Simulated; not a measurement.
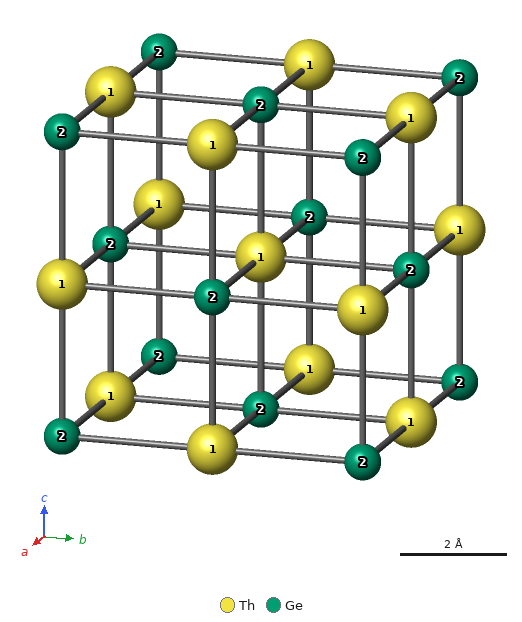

**Figure 1.** The structure (ball-and-stick view of the cell 4 times as large as that of the calculation, set on its symmetry axes, seen slightly off an axis; atoms are numbered from 1 in the order of the input).

## Run report: ThGe, single-point calculation

ThGe (Fm-3m, 2 atoms in the cell), computed with DFT PBEsol, scalar-relativistic, plane waves, PAW, no spin polarisation.

The structure derives from an entry of the Crystallography Open Database. Figures and captions count atoms from 1; the log counts them from 0 in places.

The input:
```yaml
crystal:
  lattice:
    - [0.0, 3.006562314, 3.006562314]
    - [3.006562314, 0.0, 3.006562314]
    - [3.006562314, 3.006562314, 0.0]
  atoms:
    - { symbol: Th, position: [0.5, 0.5, 0.5] }
    - { symbol: Ge, position: [0.0, 0.0, 0.0] }
basis:
  ecutwfc: 420
kpoints:
  mp_grid: { grid: [14, 14, 14] }
hamiltonian:
  xc: pbesol
scf:
  occupations: { method: gaussian, width: 0.15 }
output:
  forces: true
  stress: true
  eigenvalues: true
  write_density: true
  write_potential: true
  elf: true
  volumetric_format: npy
```

Run on 2 threads of Arm Neoverse V1, 24 GiB of memory available, shared host.

Run as:
```bash
dft run input.yaml --threads 2 --pin off --max-ram 5120MiB --backend cpu --events-out ev --progress --plain --runs-dir out
```

The program's output:
```
Engine: dft, aarch64-unknown-linux-gnu
Pseudopotentials: kind: paw
Pseudopotential: Th, paw, valence charge 12, recommended cutoff 420 eV (normal), Th.paw
Pseudopotential: Ge, paw, valence charge 14, recommended cutoff 420 eV (normal), Ge.paw
Functional definition: PBEsol
  exchange = pbesol_x
  correlation = pbesol_c
Crystal: 2 atoms, lattice volume = 54.355 Å³
Basis set: ecut = 420 eV, 1067 PW (Γ), exchange–correlation on 60×60×60 points (8 copies of the dense FFT grid, shifted against one another)
Bands: 17, of which v1, the nominal top of the filled ones, is band 13 counted from 1 (12 counted from 0)
Symmetry: 48 space group operations
Space group: Fm-3m (ITA 225), of the structure as read, at distance tolerance 3.8e-5 Å
k-points: 104 of 2744
Non-local potential: Th, projectors of the file, l = 0: 3, l = 1: 2, l = 2: 2, l = 3: 3
Non-local potential: Ge, projectors of the file, l = 0: 2, l = 1: 2, l = 2: 3, l = 3: 1
PAW form: soft (Blöchl's): semilocal exchange-correlation on the pseudo side does not see the compensation charge
PAW frozen core: Th, regenerated for the run's functional, and the local potential with it (the file was generated under x = pbe(κ = 0.804, μ = 0.2195149727645171), c = pbe(β = 0.06672455060314922))
PAW frozen core: Ge, regenerated for the run's functional, and the local potential with it (the file was generated under x = pbe(κ = 0.804, μ = 0.2195149727645171), c = pbe(β = 0.06672455060314922))
PAW one-centre angular grid: Th, 590 points (default); XC on 64 Gauss nodes
PAW one-centre angular grid: Ge, 590 points (default); XC on 64 Gauss nodes
Initial density: superposition of atomic densities (neutral atoms: chi_scale 0, normalization atom), corrected by the library's trained network
Initial wavefunctions: pseudopotential atomic-orbital guess
Functional: x = pbesol(κ = 0.804, μ = 0.12345679012345678), c = pbesol(β = 0.046)
SCF iter   1: F=—  HF=-17311.142677 eV  |F-HF|=—  |Δ(HF+E_count)|=         —  Δρ=1.91e-3  dr2=1.71e-3  ethr=1.77e-3  ⟨swp⟩=4.0  Hψ=7132  notcnv=0
preconditioner: auto → Kerker (q_TF=auto, 2.413 Å⁻¹)  [metal: Δε(μ)=0.008 eV  Ē_g=16.773 eV  σ=0.150 eV  W_gap=0.03  n_scr=14 (ndim 8)  ℏωp=24.7 eV  f_vac=0.000  D(μ)=0.70/eV (n_scr^D=0)]
SCF iter   2: F=—  HF=-17311.141983 eV  |F-HF|=—  |Δ(HF+E_count)|=   6.94e-4  Δρ=1.06e-3  dr2=6.01e-4  ethr=6.58e-6  ⟨swp⟩=2.0  Hψ=3941  notcnv=0
SCF iter   3: F=—  HF=-17311.141909 eV  |F-HF|=—  |Δ(HF+E_count)|=   7.35e-5  Δρ=4.15e-4  dr2=1.26e-4  ethr=2.31e-6  ⟨swp⟩=2.6  Hψ=2598  notcnv=0
SCF iter   4: F=—  HF=-17311.141873 eV  |F-HF|=—  |Δ(HF+E_count)|=   3.64e-5  Δρ=1.37e-4  dr2=1.15e-5  ethr=4.86e-7  ⟨swp⟩=2.0  Hψ=3011  notcnv=0
SCF iter   5: F=—  HF=-17311.141876 eV  |F-HF|=—  |Δ(HF+E_count)|=   3.11e-6  Δρ=2.86e-5  dr2=3.02e-7  ethr=4.42e-8  ⟨swp⟩=3.0  Hψ=2938  notcnv=0
SCF iter   6: F=-17311.141876 eV  HF=-17311.141876 eV  |F-HF|=1.81e-9  |Δ(HF+E_count)|=   8.68e-8  Δρ=8.93e-6  dr2=4.73e-8  ethr=3.85e-10  ⟨swp⟩=10.2  Hψ=13103  notcnv=0
SCF 1 converged in 6 iterations: F = -17311.141876 eV  dr2 = 4.73e-8
  greatest PAW one-centre occupation: 0.998 electrons in one spin orbital (limit 2), on the Ge atom at site 1 (counted from 0), in its partial waves of l = 2
```

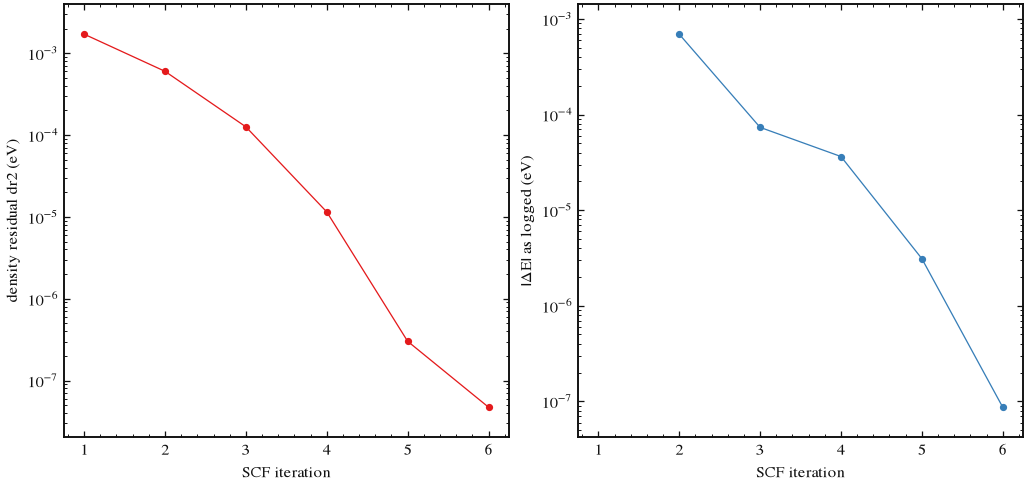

**Figure 2.** Convergence of the self-consistent field: density residual dr2 and size of the energy change against the SCF iteration. The residual falls at every step.

```
SCF converged after 6 iterations
Free energy (F): -17311.141876 eV
Harris-Foulkes:  -17311.141876 eV  (|F-HF|=1.81e-9)
Internal energy: -17311.134046 eV  (E = F + TS)
E sigma→0 (E₀):  -17311.137961 eV
Entropy (-TS):   -0.007830 eV (-3.915 meV/atom)
Fermi energy:    12.219716 eV
--- Per-component energies (eV) ---
  E_band       = -120.883240
  E_kinetic    = 336.327752
  E_local      = -2783.407189  (includes V_loc(G=0)·N_el)
  E_nonlocal   = 577.344197
  E_hartree    = 1175.390652
  E_xc         = -462.049541
  E_vxc        = -243.822710  (∫ρ·V_xc dr)
  E_paw        = -13850.890249  (= ΣΔE_a)
  E_vpaw       = -358.102546  (= ΣTr[D̂ρ^β])
  E_aug_tail   = 0.000385  (compensation charges beyond the density's cutoff)
  E_ewald      = -2304.905317
  E_core_change = 1.055265  (= ΣΔE_core)
  E_smearing   = -0.007830  (= −TS)
  E_closure    = 0.000000  (closes the sum)
  Σ components = -17311.141876   (vs F -17311.141876, Δ=0.00e0)
--- Forces (eV/Å), atoms counted from 1 ---
  atom   1  Th     0.00000000    -0.00000000     0.00000000
  atom   2  Ge    -0.00000000     0.00000000     0.00000000
  max |Σ_I F_I| component: 2.00e-29 eV/Å
--- Stress (GPa, compression-positive) ---
        0.000580       0.000000       0.000000
        0.000000       0.000580      -0.000000
        0.000000      -0.000000       0.000580
  P = ⅓ Tr σ = 0.0006 GPa (0.006 kbar)
--- Band table (eV; the first three rows and the last of 104) ---
  k-point 0: bands = ["-27.1703", "-11.0367", "-11.0367", "-11.0049", "-11.0049", "-11.0049", "-4.8120", "-4.8120", "-4.8120", "3.2992", "12.3603", "12.3603", "12.3603", "13.1420", "13.1420", "13.1420", "13.8247"]
  k-point 1: bands = ["-27.1690", "-11.0373", "-11.0373", "-11.0049", "-11.0048", "-11.0048", "-4.8516", "-4.8132", "-4.8132", "3.3978", "12.0416", "12.1849", "12.1849", "13.1003", "13.2163", "13.2163", "14.0104"]
  k-point 2: bands = ["-27.1653", "-11.0390", "-11.0390", "-11.0050", "-11.0044", "-11.0044", "-4.9593", "-4.8167", "-4.8167", "3.6785", "11.3567", "11.8025", "11.8025", "13.0408", "13.3914", "13.3914", "14.3287"]
  k-point 103: bands = ["-27.1361", "-11.0432", "-11.0311", "-11.0044", "-11.0029", "-10.9997", "-5.2412", "-5.1667", "-5.0497", "4.7231", "10.3817", "11.1429", "11.2941", "13.4388", "13.8918", "14.5435", "14.5808"]
```

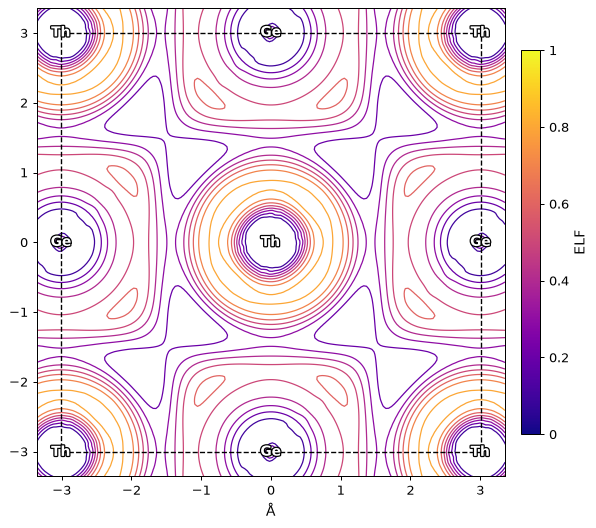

**Figure 3.** ELF on the (001) plane of the conventional cell. The section cuts through Th and Ge sites. Th–Ge (3.01 Å): the ELF peaks at about 0.55 in the valence shell of Ge, 1.2 Å from its nucleus, and drops to about 0.30 between the two atoms (no shared electron pair). The strong features right at Th lie inside the PAW spheres (semicore, d or f shells) and say nothing about bonding. Core electrons are frozen (PAW), so the fields are smoothed inside the atomic spheres.

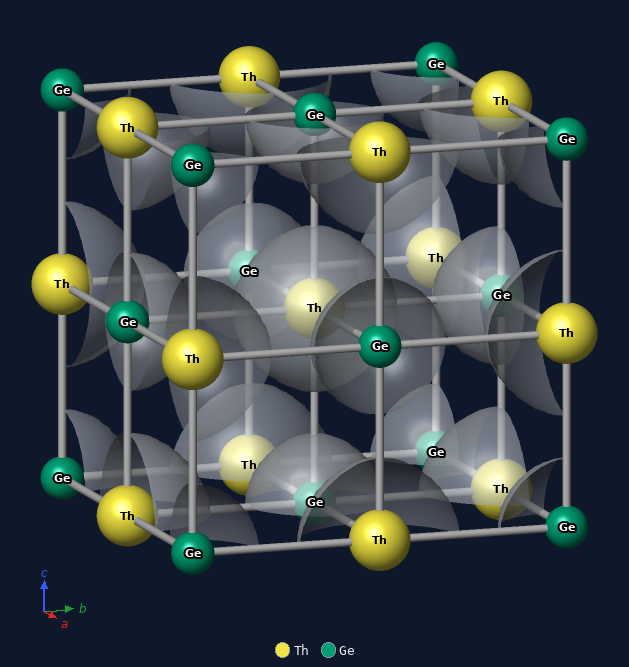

**Figure 4.** Isosurface of the valence pseudo-density at 0.4 e/Å³ (grey), seen slightly off an axis. Sticks mark near contacts. The outline is the cell set on symmetry axes. At this value the density breaks into separate islands; it holds about 75 % of the electrons treated as valence (semicore included). It is pinched off along the Th–Ge (3.01 Å) contacts. On the grid the lowest density along these lines, outside the cores, is 0.27 e/Å³ (Th–Ge, 3.01 Å).

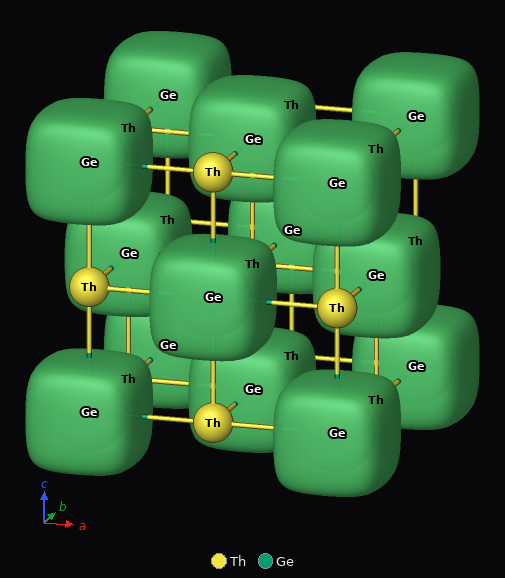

**Figure 5.** Isosurface of the electron localisation function at 0.45 (green), seen slightly off an axis. Only the valence region is drawn (cores and ρ < 0.01 e/Å³ removed). Sticks mark near contacts. The outline is the cell set on symmetry axes. Along the contacts the grid gives the following. Th–Ge (3.01 Å): the ELF peaks at about 0.55 in the valence shell of Ge, 1.2 Å from its nucleus, and drops to about 0.30 between the two atoms; no shared electron pair.

Key numbers:

- outcome: converged
- space group (tolerance 0.01 Å): Fm-3m (225)
- electrons treated: 26
- free energy: −17311.1419 eV
- Fermi energy: 12.220 eV
- gap on the k-point mesh: none (metallic)
- pressure: 0.00 GPa
- largest force (length of the vector): under 0.001 eV/Å
- wall time: 3.5 s (CPU time 6.8 s)
- peak memory: 0.4 GiB

Remarks:

Spin–orbit coupling is left out, which matters for Th.
